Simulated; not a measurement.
# Formation energy and levels of the substitutional impurity Ge_Sr in SrO (Fm-3m)

Charge states of Ge_Sr in SrO (Fm-3m), set against the band edges. Model: a cell of 54 host atoms with 1 Sr taken out and 1 Ge put in.

Program: an electronic-structure code. Level of theory: place-levels on r2SCAN runs: charge-transition levels and formation energies with image-charge correction and potential alignment at the atomic sites; PAW set soft_1. Results are calculated unless marked as measured.

## (1) The structure

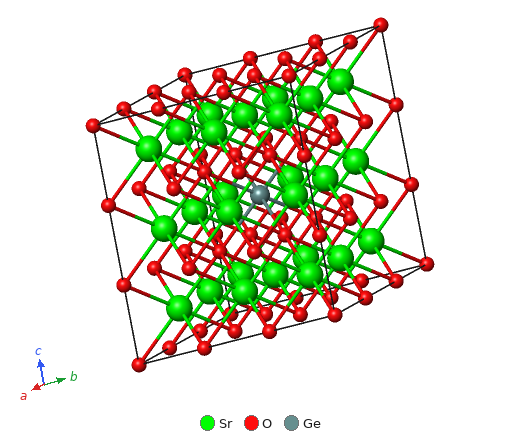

The starting structure, seen slightly off an axis (strontium green, oxygen red, germanium teal). Bonds to atoms that aren't drawn are left out. Some periodic images of atoms are drawn too.

The cell holds 54 atoms: 26 Sr, 27 O and 1 Ge. Its edges and angles: a = 10.947 Å, b = 10.947 Å, c = 10.947 Å, α = 60.0°, β = 60.0°, γ = 60.0°. It derives from SrO (space group Fm-3m). Nearest the centre at fractional (0.500, 0.500, 0.500): Ge27 at 0.00 Å, O30 at 2.58 Å, O34 at 2.58 Å, O46 at 2.58 Å, O36 at 2.58 Å, O52 at 2.58 Å, O48 at 2.58 Å, Sr45 at 3.65 Å.

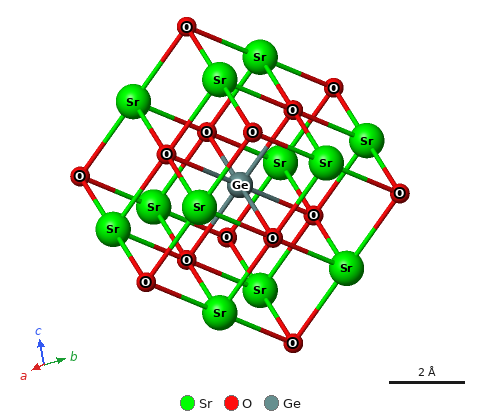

The atoms within 5 Å of the centre.

Known beforehand: the electronic dielectric constant, 3.86, and the static one, 21.43, computed on the host (DFPT, PBEsol, on the r2SCAN cell), and a cell off the functional's own equilibrium shifts the ionic part.

The cell's shortest repeat is 10.9 Å.

## (2) Charge states

A transition level is the Fermi level at which two charge states cost the same, so each charge needs its own total energy, at its own relaxed structure.

Each atom starts 0.05 Å or so off its site in a random direction: a symmetric start keeps its symmetry, and would miss off-centre moves and Jahn–Teller distortions. Forces are taken at one point at (¼, ¼, ¼). The cell holds 1 electron more than the neutral one, with a uniform background that keeps it neutral on the whole. The electron count is odd, so at least one spin is unpaired; this run locks the moment at 1 μB.

The sampling was tested on the host first: at the k-points planned (1x1x1 shifted 0.25 0.25 0.25) its energy lies 0.003 eV an atom from the dense-mesh value, under the bound of 0.02 eV set for this test; that bounds the host's error, not the defect's.

One of the inputs; charge, spin and start change from state to state.

Contents of qm1_M1.relax/input.yaml:

```yaml
crystal:
  lattice:
    - [0.0, 7.74040792, 7.74040792]
    - [7.74040792, 0.0, 7.74040792]
    - [7.74040792, 7.74040792, 0.0]
  atoms:
    - { symbol: Sr, position: [0.16666667, 0.16666667, 0.16666667] }
    - { symbol: O, position: [0.0, 0.0, 0.0] }
[... 6 atom lines left out ...]
    - { symbol: Sr, position: [0.16666667, 0.5, 0.5] }
[... 1 atom line left out ...]
    - { symbol: Sr, position: [0.16666667, 0.5, 0.83333333] }
[... 3 atom lines left out ...]
    - { symbol: Sr, position: [0.16666667, 0.83333333, 0.5] }
[... 5 atom lines left out ...]
    - { symbol: Sr, position: [0.5, 0.16666667, 0.5] }
[... 1 atom line left out ...]
    - { symbol: Sr, position: [0.5, 0.16666667, 0.83333333] }
[... 1 atom line left out ...]
    - { symbol: Sr, position: [0.5, 0.5, 0.16666667] }
[... 1 atom line left out ...]
    - { symbol: Ge, position: [0.5, 0.5, 0.5] }
[... 1 atom line left out ...]
    - { symbol: Sr, position: [0.5, 0.5, 0.83333333] }
    - { symbol: O, position: [0.33333333, 0.33333333, 0.66666667] }
    - { symbol: Sr, position: [0.5, 0.83333333, 0.16666667] }
[... 1 atom line left out ...]
    - { symbol: Sr, position: [0.5, 0.83333333, 0.5] }
    - { symbol: O, position: [0.33333333, 0.66666667, 0.33333333] }
[... 1 atom line left out ...]
    - { symbol: O, position: [0.33333333, 0.66666667, 0.66666667] }
[... 2 atom lines left out ...]
    - { symbol: Sr, position: [0.83333333, 0.16666667, 0.5] }
[... 2 atom lines left out ...]
    - { symbol: O, position: [0.66666667, 0.0, 0.66666667] }
    - { symbol: Sr, position: [0.83333333, 0.5, 0.16666667] }
[... 1 atom line left out ...]
    - { symbol: Sr, position: [0.83333333, 0.5, 0.5] }
    - { symbol: O, position: [0.66666667, 0.33333333, 0.33333333] }
[... 1 atom line left out ...]
    - { symbol: O, position: [0.66666667, 0.33333333, 0.66666667] }
[... 3 atom lines left out ...]
    - { symbol: O, position: [0.66666667, 0.66666667, 0.33333333] }
[... 1 atom line left out ...]
    - { symbol: O, position: [0.66666667, 0.66666667, 0.66666667] }
  host:
    repeats: [3, 3, 3]
    atoms:
      - { symbol: Sr, position: [0.5, 0.5, 0.5] }
      - { symbol: O, position: [0.0, 0.0, 0.0] }
total_charge: -1
basis:
  ecutwfc: 500
  xc_grid: 2
hamiltonian:
  xc: r2scan
  pseudopotentials: { kind: paw, paw: { folder: soft_1 } }
kpoints:
  mp_grid: { grid: [1, 1, 1], shift: [0.25, 0.25, 0.25] }
magnetization:
  spin_polarized: true
  initial_magnetization: 1
  spin_locking: { lock_magnetization: hard }
scf:
  occupations: { method: fixed }
  max_iter: 80
output:
  forces: true
  charged_corrections:
    epsilon: 3.86
    static_epsilon: 21.43
    defect_position: [0.5, 0.5, 0.5]
relax:
  f_tol: 0.02
  max_steps: 80
  random_displacement: { amplitude: 0.05, seed: 7073 }
checkpoint:
  write: "../qm1_M1.relax.run"
  compress: false
  write_wavefunctions: true
  write_every: 100000
```

Run with:

```bash
$ dft run input.yaml --threads 8 --pin off --max-ram 15073MiB --backend cpu --events-out ev --progress --plain --runs-dir out
```

The relaxed structure is kept and the sampling changed to a 2×2×2 shifted mesh.

The run of this state that the levels use, under r2SCAN:

Contents of qm1_M1.point/input.yaml:

```yaml
crystal:
  checkpoint: "../qm1_M1.relax.run"
  host: checkpoint
total_charge: -1
basis:
  ecutwfc: 500
  xc_grid: 2
hamiltonian:
  xc: r2scan
  pseudopotentials: { kind: paw, paw: { folder: soft_1 } }
kpoints:
  mp_grid: { grid: [2, 2, 2], shift: [0.5, 0.5, 0.5] }
magnetization:
  spin_polarized: true
  initial_magnetization: 1
  spin_locking: { lock_magnetization: hard }
scf:
  occupations: { method: fermi_dirac, width: 0.01 }
  max_iter: 80
output:
  forces: true
  eigenvalues: true
  charged_corrections:
    epsilon: 3.86
    static_epsilon: 21.43
    defect_position: [0.5, 0.5, 0.5]
  eigenstates: { localisation: true }
  populations: true
  efg: {}
  band_densities: [{ bands: [v1, v1] }, { bands: [c1, c1] }]
  write_density: true
  write_potential: true
  volumetric_format: npy
checkpoint:
  read: "../qm1_M1.relax.run"
  write: "../qm1_M1.point.run"
  compress: false
  write_wavefunctions: false
  write_every: 100000
```

Relaxations under r2SCAN at one point at (¼, ¼, ¼); times on 8 threads of Arm Neoverse V2, shared host:

```
charge  moment (μB)  occupations    outcome  steps  largest displacement against the far atoms (Å)     time
    −1            1        fixed  converged     15                                            0.70  5.4 min
     0            0        fixed  converged     11                                            0.52  1.8 min
    +1            1        fixed  converged     11                                            0.56  3.6 min
    +2            0        fixed  converged      8                                            0.54     99 s
```

Single points under r2SCAN at a 2×2×2 shifted mesh; times on 8 threads of Arm Neoverse V2, shared host:

```
charge  moment (μB)  occupations    outcome     time
    −1            1  fermi-dirac  converged    3 min
     0            0  fermi-dirac  converged     59 s
    +1            1  fermi-dirac  converged  2.4 min
    +2            0  fermi-dirac  converged     59 s
```

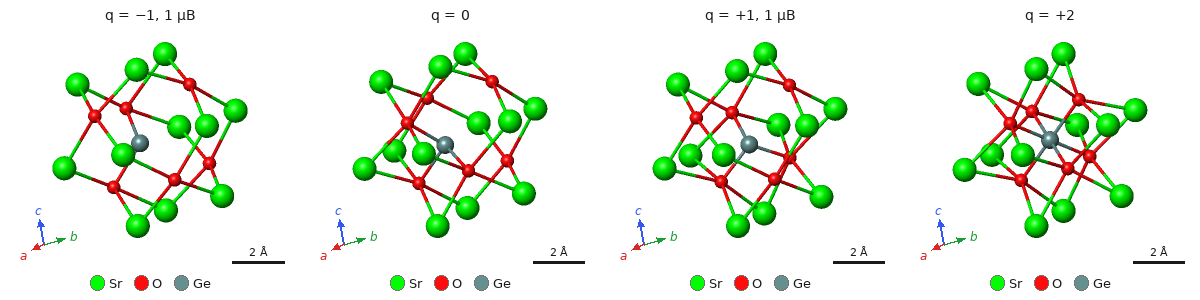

The structures near the centre after relaxation with r2SCAN, by charge.

Distances (Å) from Ge27 to the nearest atoms after relaxation with r2SCAN:

```
charge  moment (μB)      1.      2.      3.      4.       5.       6.
    −1            1  O 2.04  O 2.04  O 3.02  O 3.06  Sr 3.15  Sr 3.31
     0            0  O 2.02  O 2.02  O 2.02  O 3.17   O 3.17   O 3.17
    +1            1  O 1.86  O 1.86  O 1.86  O 3.13   O 3.13   O 3.13
    +2            0  O 2.04  O 2.04  O 2.04  O 2.04   O 2.05   O 2.05
```

## (3) Levels against the band edges, r2SCAN

A charged cell interacts with its images and the background, and its potential has another zero than the host's. place-levels removes the first by a point-charge model, screened by the static dielectric constant since the ions have relaxed around the charge, and the second by comparing potentials at atoms far from the defect.

The host is a run of the defect-free crystal in the same cutoffs, grids and k-points, so that basis and sampling errors cancel in part in the differences. Its band edges come from a run of the primitive cell that searches the zone for them. Chemical potentials are energies per atom of Sr (fcc) and Ge (diamond), run with the same functional and cutoff.

Contents of levels.point.yaml:

```yaml
host:
  run: host.point.run
  levels_from: { run: edges.point.run }
states: [qm1_M1.point.run, q0.point.run, qp1_M1.point.run, qp2.point.run]
geometry_from:
  qm1_M1.point.run: qm1_M1.relax.run
  q0.point.run: q0.relax.run
  qp1_M1.point.run: qp1_M1.relax.run
  qp2.point.run: qp2.relax.run
chemical_potentials:
  Sr:
    energy: -3555.131429
    dataset: "<sha256 of the dataset>"
  Ge:
    energy: -4302.915218
    dataset: "<sha256 of the dataset>"
epsilon: 3.86
static_epsilon: 21.43
vertical:
  - { from: qm1_M1.point.run, to: qm1_M1.point_neutral.run }
  - { from: qp1_M1.point.run, to: qp1_M1.point_neutral.run }
  - { from: qp2.point.run, to: qp2.point_neutral.run }
```

Run with:

```bash
$ dft place-levels levels.point.yaml -- --threads 8 --pin off --max-ram 15073MiB
```

Numbers of over 12 decimals in the logs are rounded to 6 here.

The log of the run:

```text
[... repeated set-up lines and file paths are left out, and long positions are rounded to six places ...]
(+2/+1) 1.132 eV above the valence edge, 2.667 eV under the conduction edge
(+1/0) 1.526 eV above the valence edge, 2.273 eV under the conduction edge
(0/-1) 3.858 eV above the valence edge, in the conduction band
formation energy of charge +2: +1.663 eV with the Fermi level at the valence edge
formation energy of charge +1: +2.796 eV with the Fermi level at the valence edge
formation energy of charge 0: +4.322 eV with the Fermi level at the valence edge
formation energy of charge -1: +8.180 eV with the Fermi level at the valence edge
vertical -1 to 0: no energy, since no alignment is typed
  the change from vertical[0].from (qm1_M1.point.run) to vertical[0].to (qm1_M1.point_neutral.run): by its potential at epsilon 3.86 it stands at 0.496 0.404 0.495, with an rms radius of about 2.0 Å (1.2 1.1 1.2 Å across the planes of the cell's vectors); [...]
vertical +1 to 0: no energy, since no alignment is typed
  the change from vertical[1].from (qp1_M1.point.run) to vertical[1].to (qp1_M1.point_neutral.run): by its potential at epsilon 3.86 it stands at 0.486 0.486 0.486, with an rms radius of about 2.1 Å (1.2 1.2 1.2 Å across the planes of the cell's vectors); [...]
vertical +2 to 0: no energy, since no alignment is typed
  the change from vertical[2].from (qp2.point.run) to vertical[2].to (qp2.point_neutral.run): by its potential at epsilon 3.86 it stands at 0.500 0.500 0.500, with an rms radius of about 4.7 Å (2.7 2.7 2.7 Å across the planes of the cell's vectors); [...]
  edges by r2scan of host.levels_from (edges.point.run), its mesh sampled to repeats of 32.84 Å (the valence edge +0.086 eV and the conduction edge -0.223 eV from those of the host's own run), gap 3.799 eV; the host is sampled to repeats of 21.89 Å
  the defect's cells are sampled to repeats of 21.89 Å, like sampling
  charge +2: -112192.0992 eV with its correction of +0.207 eV, at epsilon 21.43, aligned at sites: -0.0953 eV, mean over 21 atomic sites at or beyond 5.47 Å from the defect at [0.5000, 0.5000, 0.5000], with +0.000000 for the charge's moments and without [...]
  charge +1: -112183.4511 eV with its correction of +0.015 eV, at epsilon 21.43, aligned at sites: -0.0848 eV, mean over 21 atomic sites at or beyond 5.47 Å from the defect at [0.5000, 0.5000, 0.5000], with +0.000000 for the charge's moments and without [...]
  charge 0: +0.000 eV for its dipole among its images, +0.109 omitted
  charge -1: -112163.0353 eV with its correction of +0.217 eV, at epsilon 21.43, aligned at sites: -0.1170 eV, mean over 21 atomic sites at or beyond 5.47 Å from the defect at [0.5000, 0.5000, 0.5000], with -0.000000 for the charge's moments and without [...]
  of states[3] (qp2.point.run): it parts from the run at its places by a charge that spreads by about 2.7 Å along one vector (1.5 Å or more is wide), by its potential at epsilon 3.86, taken for that of held ions (one typed too small widens it), where the cell [...]
  of states[2] (qp1_M1.point.run): its alignment with the host at atomic sites is doubtful: the cell is too small to show whether the defect's potential has decayed: take a larger one; stability_check_not_made
  of states[1] (q0.point.run): its alignment with the host at atomic sites is doubtful: the cell is too small to show whether the defect's potential has decayed: take a larger one; [...]
  of states[0] (qm1_M1.point.run): its alignment with the host at atomic sites is doubtful: the cell is too small to show whether the defect's potential has decayed: take a larger one; stability_check_not_made
  of vertical[0].from (qm1_M1.point.run): stability_check_not_made
  of vertical[1].from (qp1_M1.point.run): stability_check_not_made
  of vertical[2].from (qp2.point.run): it parts from the run at its places by a charge that spreads by about 2.7 Å along one vector (1.5 Å or more is wide), by its potential at epsilon 3.86, taken for that of held ions (one typed too small widens it), where [...]
  vertical[2].to (qp2.point_neutral.run): levels filled in part (TS 0.015 eV): its energy is of no whole electron's
```

It took 0.44 s on 8 threads of Arm Neoverse V2, shared host.

Levels between the charges placed, in eV above the valence top:

```
        gap (eV)  (+2/+1)  (+1/0)  (0/−1)
r2SCAN      3.80     1.13    1.53    3.86
```

Corrections by state:

```
charge  moment (μB)  image terms and alignment (eV)  band filling (eV)  ε used  over the lowest of its charge, as the program ranks them, band filling apart (eV)
    +2          0.0                           0.207                  -   21.43                                                                              0.000
    +1          1.0                           0.015                  -   21.43                                                                              0.000
     0          0.0                           0.000                  -       -                                                                              0.000
    −1          1.0                           0.217                  -   21.43                                                                              0.000
```

The charged structures listed were also run neutral, and place-levels reads from each pair, by the potential or the spins, how wide the charge is by which they differ; that can be the carrier of either run.

```
charge  rms radius (Å)  spread where it is widest against the cell (Å)  wide from (Å)  reading
    +2             4.7                                            2.70           1.55     wide
    +1             2.1                                            1.20           1.55   narrow
    −1             2.0                                            1.22           1.55   narrow
```

The neutral runs of these pairs need not share the spin of the lowest neutral state, and very wide values only mean spread over the cell.

From the program's caveats on the states, each cut to its opening words:

- charge +2: it parts from the run at its places by a charge that spreads by about 2.7 Å along one vector (1.5 Å or more is wide), by its potential at epsilon 3.86, taken [...]
- charge +2, +1 (1 μB), 0, −1 (1 μB): its alignment with the host at atomic sites is doubtful: the cell is too small to show whether the defect's potential has decayed: take a larger one
- charge +1 (1 μB), −1 (1 μB): flagged: stability check not made
- charge 0: the far atoms show a dipole or second moment of the defect's charge, for which the correction takes or leaves out 0.109 eV: further moments aren't read, and [...]

The host's formation energy from the elements is -2.976 eV per atom; it sets how far the chemical potentials can move.

Limit set by the element alone; other compounds of these elements are not counted. Chemical potentials from the elements' reference states: O 0.00 eV, Sr -5.95 eV, Ge 0.00 eV. Formation energy by charge state (O-rich; gap 3.80 eV):

```
charge  at valence top (eV)  at conduction bottom (eV)  correction included (eV)
    +2                -4.29                       3.31                      0.21
    +1                -3.16                       0.64                      0.01
     0                -1.63                      -1.63                      0.00
    −1                 2.23                      -1.57                      0.22
```

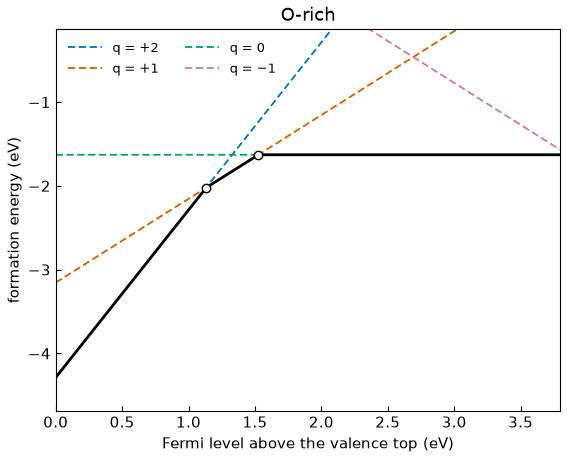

Formation energy against Fermi level; the thick line follows the lowest charge state and circles mark the transition levels.

Limit set by the element alone; other compounds of these elements are not counted. Chemical potentials from the elements' reference states: Sr 0.00 eV, O -5.95 eV, Ge 0.00 eV. Formation energy by charge state (Sr-rich; gap 3.80 eV):

```
charge  at valence top (eV)  at conduction bottom (eV)  correction included (eV)
    +2                 1.66                       9.26                      0.21
    +1                 2.80                       6.59                      0.01
     0                 4.32                       4.32                      0.00
    −1                 8.18                       4.38                      0.22
```

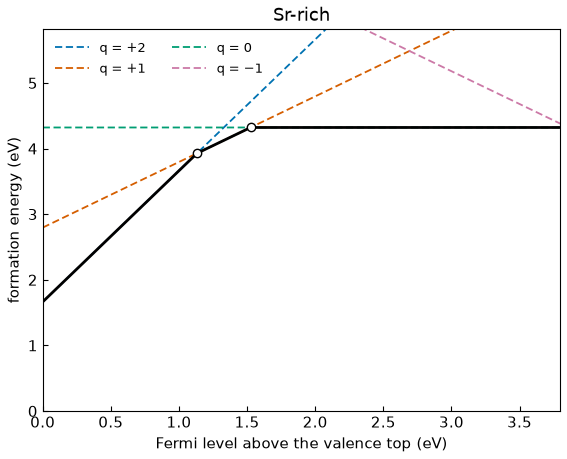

Formation energy against Fermi level; the thick line follows the lowest charge state and circles mark the transition levels.

## (4) The same at the relaxations' own k-points

The relaxations' own energies give the levels at their sampling, for comparison.

Contents of levels.relax_mesh.yaml:

```yaml
host:
  run: host.relax.run
  levels_from: { run: edges.relax.run }
states: [qm1_M1.relax.run, q0.relax.run, qp1_M1.relax.run, qp2.relax.run]
chemical_potentials:
  Sr:
    energy: -3555.131429
    dataset: "<sha256 of the dataset>"
  Ge:
    energy: -4302.915218
    dataset: "<sha256 of the dataset>"
```

Run with:

```bash
$ dft place-levels levels.relax_mesh.yaml -- --threads 8 --pin off --max-ram 15073MiB
```

The log of the run:

```text
(+2/+1) 1.120 eV above the valence edge, 2.678 eV under the conduction edge
(+1/0) 1.513 eV above the valence edge, 2.286 eV under the conduction edge
(0/-1) 3.866 eV above the valence edge, in the conduction band
formation energy of charge +2: +1.637 eV with the Fermi level at the valence edge
formation energy of charge +1: +2.758 eV with the Fermi level at the valence edge
formation energy of charge 0: +4.270 eV with the Fermi level at the valence edge
formation energy of charge -1: +8.136 eV with the Fermi level at the valence edge
  edges by r2scan of host.levels_from (edges.relax.run), its mesh sampled to repeats of 32.84 Å (the valence edge +0.075 eV and the conduction edge -0.477 eV from those of the host's own run), gap 3.799 eV; the host is sampled to repeats of 10.95 Å
[... the lines on each state left out ...]
```

Elapsed: 0.15 s, on 8 threads.

Levels between neighbouring charges, in eV above the valence top:

```
                        gap (eV)  (+2/+1)  (+1/0)  (0/−1)
one point at (¼, ¼, ¼)      3.80     1.12    1.51    3.87
  a 2×2×2 shifted mesh      3.80     1.13    1.53    3.86
```

Going from one point at (¼, ¼, ¼) to a 2×2×2 shifted mesh moves the levels that carry no band-filling term by up to 0.01 eV and formation energies against the elements by up to 0.05 eV.

## (5) Outcome

```json
{
 "gap of the host": "3.80 eV (r2SCAN)",
 "level (plus 2/plus 1)": "1.13 eV above the valence top",
 "level (plus 1/0)": "1.53 eV above the valence top",
 "level (0/minus 1)": "3.86 eV above the valence top, past the conduction bottom",
 "lowest of the charges placed, just above the valence top (0.02 eV)": "+2",
 "lowest of the charges placed, just below the conduction bottom (0.02 eV)": "0",
 "lowest formation energy at mid-gap of the charges run, O-rich": "-1.63 eV",
 "lowest formation energy at mid-gap of the charges run, Sr-rich": "4.32 eV"
}
```

**Reading.** Of the charges placed (−1, 0, +1 and +2), the lowest changes at 1.13 eV (+2/+1) and 1.53 eV (+1/0) above the valence top, in a gap of 3.80 eV. (0/−1) lies 0.06 eV from a band edge, less than the doubt on such levels. Charges above +2 were not placed, so these runs say nothing of levels that involve them. States placed: +2 at 0 μB; +1 at 1 μB; 0 at 0 μB; −1 at 1 μB. Other spin states or structures, where not listed, weren't placed. Ge is taken at its element; compounds, which aren't counted here, bound the chemical potentials and would shift these formation energies. The lowest formation energy (O-rich) is negative across the gap, so the defect would form by itself: these chemical potentials lie beyond what competing compounds allow, or the host is unstable against it. Going from one point at (¼, ¼, ¼) to a 2×2×2 shifted mesh moves the levels that carry no band-filling term by up to 0.01 eV and formation energies against the elements by up to 0.05 eV. The program doubts the alignment of potentials for at least one state, a sign that the cell is small. What this leaves open: r2SCAN makes the gap too small and tends to spread out bound carriers; where a gas molecule sets a chemical potential or the host's formation energy, its binding is uncorrected.

[Logs are printed without paths, hosts, clocks, repeated set-up lines and the standing remarks that a program may print on its own settings, such as how far it seeks lower states.]

[Hosts, paths, dates, database ids (printed as entryN), source tags and the programs' standing remarks are cut or masked in the printed files.]

[Where a table of states has a column of steps, it counts the stored structures, which are thinned; the runs took as many ionic steps or more.]

[A defect's name tells the site on which it was built; relaxed atoms can leave that site.]

[For some hosts the program warned that the k-mesh of the response run may be too coarse for force constants and the static dielectric constant; such warnings are not shown here.]
